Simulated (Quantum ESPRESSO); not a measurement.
# NbC (Fm-3m): coupling and resistivity with EPW, part 5 of 5

How strongly do phonons scatter the electrons of NbC (Fm-3m), and how dense must the meshes be?

Quantum ESPRESSO 7.5; DFT LDA, scalar-relativistic, plane waves, PseudoDojo 0.4.1 norm-conserving pseudopotentials.

So far, coupling constant λ: step 8 (coupling and Tc: fine k 16×16×16, q 8×8×8, width 0.15 eV, window 0.61 eV) 1.14; step 12 (coupling and Tc: fine k 26×26×26, q 13×13×13, width 0.1 eV, window 0.41 eV) 0.841. Also resistivity at 300 K (μΩ cm): step 9 (resistivity: fine k 20×20×20, q 10×10×10, adaptive width …) 26.4; step 11 (fine q mesh 13×13×13, fine mesh 26×26×26) 17.1; step 13 (fine q mesh 16×16×16, fine mesh 32×32×32) 19.1.

### Step 14. Coupling and Tc: fine k 26×26×26, q 13×13×13, width 0.05 eV, window 0.3 eV

The sum is repeated with other delta width and window to test it.

The input, a2f-3.in:

```
--
 &inputepw
    prefix='x',
    outdir='./tmp',
    dvscf_dir='./save',
    elph=.true.,
    etf_mem=1,
    nbndsub=10,
    bands_skipped='exclude_bands = 1-4',
    use_ws=.true.,
    vme='wannier',
    asr_typ='crystal',
    nk1=9,
    nk2=9,
    nk3=9,
    nq1=3,
    nq2=3,
    nq3=3,
    amass(1)=92.9064,
    amass(2)=12.011,
    epwwrite=.false.,
    epwread=.true.,
    wannierize=.false.,
    nkf1=26,
    nkf2=26,
    nkf3=26,
    nqf1=13,
    nqf2=13,
    nqf3=13,
    mp_mesh_k=.true.,
    ephwrite=.true.,
    eliashberg=.true.,
    liso=.true.,
    limag=.true.,
    tc_linear=.true.,
    tc_linear_solver='lapack',
    fsthick=0.3,
    degaussw=0.05,
    degaussq=0.5,
    nqstep=500,
    muc=0.13,
    wscut=0.3,
    nsiter=500,
    nstemp=7,
    temps=0.5 1.0 2.0 4.0 8.0 16.0 32.0,
 /
```

Run with:

```
$ OMP_NUM_THREADS=1 mpirun -n 8 epw.x -nk 8 -in a2f-3.in > a2f-3.out
```

Output:

```text
[the first part of the log is left out]
            Electron smearing (eV) =    0.500000000000000D-01
                 Fermi window (eV) =    0.300000000000000D+00
     Finish writing .ephmat files
     ===================================================================
     Memory usage:  VmHWM =        79Mb
                   VmPeak =       554Mb
     ===================================================================
     Finish writing dos file x.dos
     Finish writing phdos files x.phdos and x.phdos_proj
     ===================================================================
     Solve isotropic Eliashberg equations
     ===================================================================
     Finish reading freq file
                  Fermi level (eV) =     1.9270358560E+01
     DOS(states/spin/eV/Unit Cell) =     4.5880981047E-01
            Electron smearing (eV) =     5.0000000000E-02
                 Fermi window (eV) =     3.0000000000E-01
     Nr irreducible k-points within the Fermi shell =       104 out of       511
           3 bands within the Fermi window
     Finish reading egnv file
     Max nr of q-points =       462
     Finish reading ikmap files
     Start reading .ephmat files
     Finish reading .ephmat files
     a2f file is not found to estimate initial gap: calculating a2f files
     Finish reading a2f file
     Electron-phonon coupling strength =    1.1120366
     Estimated Tc using McMillan expression =  23.8016 K for muc =   0.1300
     Estimated Tc using Allen-Dynes modified McMillan expression =  25.6008 K
     Estimated Tc using SISSO machine learning model =  26.7204 K
     Estimated w_log =  28.8475 meV
     Estimated BCS superconducting gap using McMillan Tc =   3.6099 meV
     WARNING WARNING WARNING
     The code may crash since tempsmax =   32.000 K is larger than McMillan Tc =    23.802 K
     Start: Solving (isotropic) linearized Eliashberg equation with solver = lapack
     For the first Temp.    0.50  K
       Total number of frequency points nsiw(     1) =   1108
       Cutoff frequency wscut =     0.3001
     Superconducting transition temp. Tc is the one which has Max. eigenvalue close to 1
      -----------------------------------------------------------------
             Temp.       Max.         nsiw     wscut    Nr. of iters
             (K)       eigenvalue    (itemp)   (eV)      to Converge
      -----------------------------------------------------------------
             0.50      4.7955703     1108      0.3001        1
             1.00      4.1251719      554      0.3002        1
             2.00      3.4580471      277      0.3005        1
             4.00      2.7956801      139      0.3021        1
             8.00      2.1405198       69      0.3010        1
            16.00      1.4951581       35      0.3075        1
            32.00      0.8712419       17      0.3032        1
      -----------------------------------------------------------------
     Finish: Solving (isotropic) linearized Eliashberg equation
```

Wall time 6.5 min (8 MPI ranks of Arm Neoverse V1, shared host).

Numbers from this step:

| Item | Value |
| --- | --- |
| coupling constant λ | 1.112 |
| log mean phonon energy ħω_log | 28.85 meV |
| density of states at the Fermi level | 0.4588 states/eV a spin and cell |

The a2F has structure finer than the step of the table below, so its rows give means over 5 meV, whole bins alone (the curve runs from 0.188 to 93.4 meV). Peaks (meV: height): 19.7: 1.06, 25.0: 1.23, 29.5: 0.410, 70.8: 0.928, 76.1: 1.04.

The a2F by phonon energy; means over each step:

| phonon energy (meV) | a2F |
| --- | --- |
| 5 | 1.8e-4 |
| 10 | 0.00546 |
| 15 | 0.187 |
| 20 | 0.725 |
| 25 | 0.665 |
| 30 | 0.338 |
| 35 | 0.0137 |
| 40 | 0 |
| 45 | 0 |
| 50 | 0 |
| 55 | 0 |
| 60 | 0 |
| 65 | 0.0516 |
| 70 | 0.683 |
| 75 | 0.808 |
| 80 | 0.262 |
| 85 | 0.0365 |
| 90 | 0 |

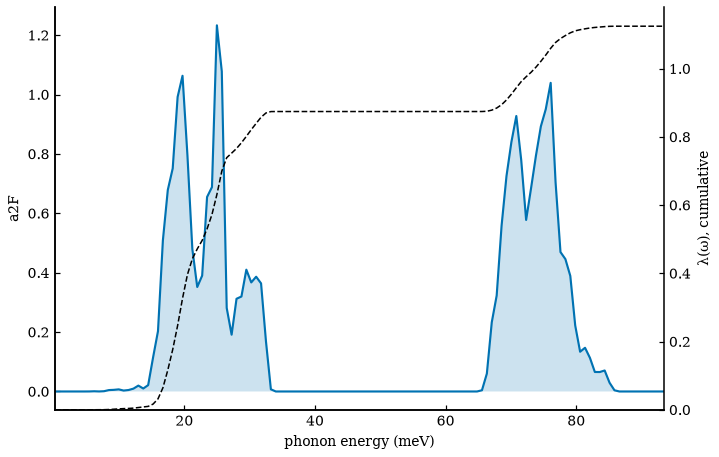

A2F, plotted against phonon energy. The dashed line is the running λ.

λ = 1.11 and ħω_log = 28.8 meV, against 0.841 and 29.3 with fine k 26×26×26, q 13×13×13, width 0.1 eV (+32 % in λ). The eigenvalue passes 1 near 28 K.

### Step 15. Coupling and Tc: fine k 32×32×32, q 16×16×16, width 0.1 eV, window 0.41 eV

The sum is repeated with other meshes, delta width and window to test it.

a2f-4.in, as its differences from a2f-3.in of step 14:

```diff
@@ -23,8 +23,8 @@
     wannierize=.false.,
-    nkf1=26,
-    nkf2=26,
-    nkf3=26,
-    nqf1=13,
-    nqf2=13,
-    nqf3=13,
+    nkf1=32,
+    nkf2=32,
+    nkf3=32,
+    nqf1=16,
+    nqf2=16,
+    nqf3=16,
     mp_mesh_k=.true.,
@@ -36,4 +36,4 @@
     tc_linear_solver='lapack',
-    fsthick=0.3,
-    degaussw=0.05,
+    fsthick=0.41,
+    degaussw=0.1,
     degaussq=0.5,
```

Run with:

```
$ OMP_NUM_THREADS=1 mpirun -n 8 epw.x -nk 8 -in a2f-4.in > a2f-4.out
```

Output:

```text
[the first part of the log is left out]
            Electron smearing (eV) =    0.100000000000000D+00
                 Fermi window (eV) =    0.410000000000000D+00
     Finish writing .ephmat files
     ===================================================================
     Memory usage:  VmHWM =        79Mb
                   VmPeak =       555Mb
     ===================================================================
     Finish writing dos file x.dos
     Finish writing phdos files x.phdos and x.phdos_proj
     ===================================================================
     Solve isotropic Eliashberg equations
     ===================================================================
     Finish reading freq file
                  Fermi level (eV) =     1.9292984142E+01
     DOS(states/spin/eV/Unit Cell) =     3.5957903581E-01
            Electron smearing (eV) =     1.0000000000E-01
                 Fermi window (eV) =     4.1000000000E-01
     Nr irreducible k-points within the Fermi shell =       258 out of       897
           5 bands within the Fermi window
     Finish reading egnv file
     Max nr of q-points =      1234
     Finish reading ikmap files
     Start reading .ephmat files
     Finish reading .ephmat files
     a2f file is not found to estimate initial gap: calculating a2f files
     Finish reading a2f file
     Electron-phonon coupling strength =    0.7996416
     Estimated Tc using McMillan expression =  13.1999 K for muc =   0.1300
     Estimated Tc using Allen-Dynes modified McMillan expression =  13.7896 K
     Estimated Tc using SISSO machine learning model =  13.3856 K
     Estimated w_log =  30.0769 meV
     Estimated BCS superconducting gap using McMillan Tc =   2.0020 meV
     WARNING WARNING WARNING
     The code may crash since tempsmax =   32.000 K is larger than McMillan Tc =    13.200 K
     Start: Solving (isotropic) linearized Eliashberg equation with solver = lapack
     For the first Temp.    0.50  K
       Total number of frequency points nsiw(     1) =   1108
       Cutoff frequency wscut =     0.3001
     Superconducting transition temp. Tc is the one which has Max. eigenvalue close to 1
      -----------------------------------------------------------------
             Temp.       Max.         nsiw     wscut    Nr. of iters
             (K)       eigenvalue    (itemp)   (eV)      to Converge
      -----------------------------------------------------------------
             0.50      3.2301338     1108      0.3001        1
             1.00      2.7731119      554      0.3002        1
             2.00      2.3183746      277      0.3005        1
             4.00      1.8670232      139      0.3021        1
             8.00      1.4206105       69      0.3010        1
            16.00      0.9816864       35      0.3075        1
            32.00      0.5577845       17      0.3032        1
      -----------------------------------------------------------------
     Finish: Solving (isotropic) linearized Eliashberg equation
```

Elapsed: 15 min, on 8 MPI ranks; 2 h of CPU time.

This step gave:

- coupling constant λ: 0.7996
- log mean phonon energy ħω_log: 30.08 meV
- density of states at the Fermi level: 0.3596 states/eV a spin and cell
- Fermi level on the fine mesh: 19.29 eV

The a2F has structure finer than the step of the table below, so its rows give means over 5 meV, whole bins alone (the curve runs from 0.188 to 93.7 meV). Peaks (meV: height): 19.8: 0.866, 25.1: 0.784, 30.3: 0.345, 70.3: 0.758, 75.6: 0.721.

Table of a2F by phonon energy; means over each step:

| phonon energy (meV) | a2F |
| --- | --- |
| 5 | 5.6e-4 |
| 10 | 0.00321 |
| 15 | 0.0913 |
| 20 | 0.535 |
| 25 | 0.447 |
| 30 | 0.269 |
| 35 | 0.00686 |
| 40 | 0 |
| 45 | 0 |
| 50 | 0 |
| 55 | 0 |
| 60 | 0 |
| 65 | 0.0389 |
| 70 | 0.614 |
| 75 | 0.617 |
| 80 | 0.194 |
| 85 | 0.0246 |
| 90 | 0 |

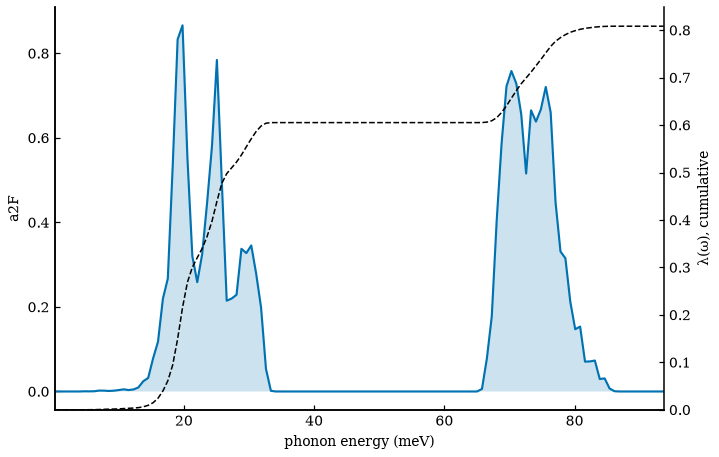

A2F, plotted against phonon energy. The dashed line is the running λ.

Tc lies where the eigenvalue is 1; mu* = 0.13. Eigenvalue against temperature:

| T (K) | largest eigenvalue of the linearised gap equation |
| --- | --- |
| 0.5 | 3.23 |
| 1 | 2.773 |
| 2 | 2.318 |
| 4 | 1.867 |
| 8 | 1.421 |
| 16 | 0.9817 |
| 32 | 0.5578 |

λ = 0.800 and ħω_log = 30.1 meV, against 1.11 and 28.8 with fine k 26×26×26, q 13×13×13, width 0.05 eV (-28 % in λ). The eigenvalue passes 1 near 16 K.

### Step 16. Outcome

```
Wannier functions, band error                                                  : 10 functions; 7 meV r.m.s.
coupling constant λ, fine k 32×32×32, q 16×16×16, width 0.1 eV, window 0.41 eV : 0.800
ħω_log                                                                         : 30.1 meV
Tc at μ* = 0.13, Allen–Dynes                                                   : 14 K
resistivity at 300 K, 20×20×20                                                 : 26.4 μΩ cm
resistivity at 300 K, 26×26×26                                                 : 17.1 μΩ cm
resistivity at 300 K, 32×32×32                                                 : 19.1 μΩ cm
```

Step 14: The coupling constant from the curve is λ = 1.1; modes below 24.2 meV give half. Step 15: Twice the integral of α²F/ω over this curve gives λ = 0.81, half of it from below 25.1 meV. Step 15: The most distinct maxima of the a2F lie at 19.8, 25.1, 30.3, 70.3 and 75.6 meV, the highest at 19.8 meV. On the finest meshes run, NbC (Fm-3m) has λ = 0.80 and a phonon-limited resistivity of 19.1 μΩ cm at 300 K. The last refinement of the mesh moved the resistivity by 12 %, so it is not converged, and no rank of the meshes against a measured value means much. On the finest mesh the adaptive width still reaches 0.31 eV against a window of 0.32 eV; the window, which cuts off final states, was not widened. N(E_F) runs from 0.36 to 0.46 states/eV a spin over these sums; λ is quoted for fine k 32×32×32, q 16×16×16, width 0.1 eV, and it is not converged. The Eliashberg Tc is interpolated in log T between temperatures a factor of two apart, and its μ* acts up to a cut-off of 0.3 eV, so it weighs less than the same number in Allen and Dynes's formula. The relaxed volume lies -2.6 % from the database entry, which shifts the phonons and with them λ and ρ. Over the sums on sound settings, λ spans 0.800 to 1.14, and the Allen–Dynes Tc 14 to 29 K. Between 150 and 500 K the resistivity rises by a factor of 2.66, against 3.33 for a straight line through the origin; phonon scattering should fall faster than that line on cooling, so the temperature dependence is not converged. The rows at 150, 200, 273, 300 and 400 K moved by more than 10 % in the last refinement. The Sommerfeld coefficient follows from γ = (π²/3) k_B² N(E_F)(1 + λ), with twice the density of states a spin that EPW reads on the fine mesh at this width. The q mesh of ph.x (3×3×3), the k mesh and smearing of the ground state (9×9×9) and EPW's coarse k mesh (9×9×9) were not varied. Only scattering by harmonic phonons counts; impurities, grain boundaries and thermal expansion are left out, and μ* is typed.

Calculation against experiment:

| quantity | measured | k 16×16×16, 0.15 eV | k 26×26×26, 0.1 eV | k 26×26×26, 0.05 eV | k 32×32×32, 0.1 eV | Allen–Dynes | Eliashberg |
| --- | --- | --- | --- | --- | --- | --- | --- |
| Sommerfeld coefficient γ (per mole of NbC) (mJ/(mol K²)) | 3.01 | 3.80 (+26.2 %) | 3.77 (+25.4 %) | 4.57 (+51.8 %) | 3.05 (+1.4 %) | - | - |
| superconducting transition temperature (μ* = 0.13) (kelvin) | 11.5 | - | - | - | - | 13.79 (+19.9 %) | 15.54 (+35.2 %) |

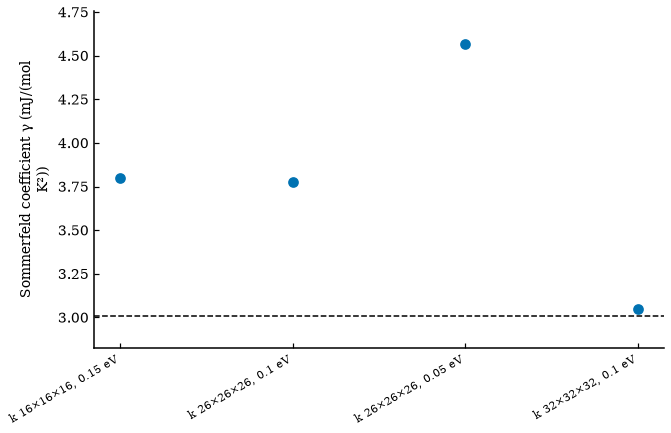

The Sommerfeld coefficient γ by level; the dashed line is the measured value.

Measured values from arxiv:2010.14259 (2020) and arxiv:2006.02321 (2020).

Verdict: For the Sommerfeld coefficient γ, of the levels listed nearest comes k 32×32×32, 0.1 eV (+1.4 %, good agreement) and farthest k 26×26×26, 0.05 eV (+51.8 %, a clear miss). For the superconducting transition temperature, of the levels listed nearest comes Allen–Dynes (+19.9 %, fair agreement) and farthest Eliashberg (+35.2 %, a clear miss). Limits of convergence are named above.

[The logs of pw.x and epw.x are selected lines.]

[Logs are printed without paths, hosts, clocks, repeated set-up lines and the standing remarks that a program may print on its own settings, such as how far it seeks lower states.]

[Hosts, paths, dates, database ids (printed as entryN), source tags and the programs' standing remarks are cut or masked in the printed files.]
